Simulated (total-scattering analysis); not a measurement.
# Disordered Zn₅₀S₂₅Se₂₅: G(r) peak by peak

Disordered Zn₅₀S₂₅Se₂₅ at 1200 K, in a periodic box of 800 atoms; classical molecular dynamics, Stillinger-Weber II-VI potential (Zhou et al., Phys. Rev. B 88, 085309 (2013)). The density is 4.41 g/cm³. All curves are averages over 8.0 ps. How it was made: 800 atoms placed at random at 4.56 g/cm³, melted at 2600 K for 8 ps, cooled at 50 K/ps.

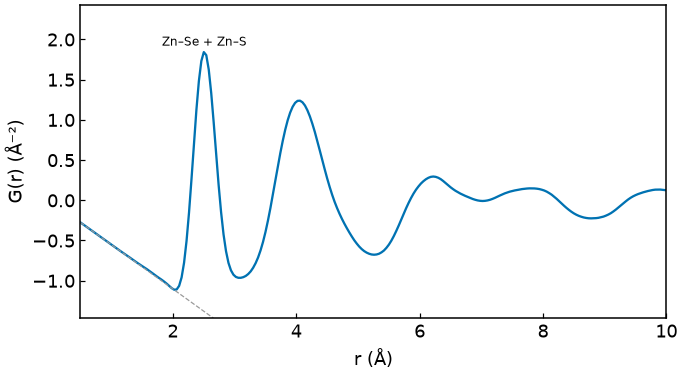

Here the peak at 2.51 Å comes mainly from Zn–Se and Zn–S pairs together. The dashed line is −4πρ₀r, with 0.0439 atoms per Å³; G(r) runs along it at small r, where there are no pairs. The curve includes the broadening of a measurement up to Q = 18 Å⁻¹ with a Lorch window. It is the one for X-rays.

Values given without a source come from calculations.

Cost of the run (LAMMPS, dynamics of 91800 steps in all, Zn2SeS, 800 atoms): 1.9 min of wall time on 1 thread of AMD EPYC 9R45 (Zen 5), shared host.
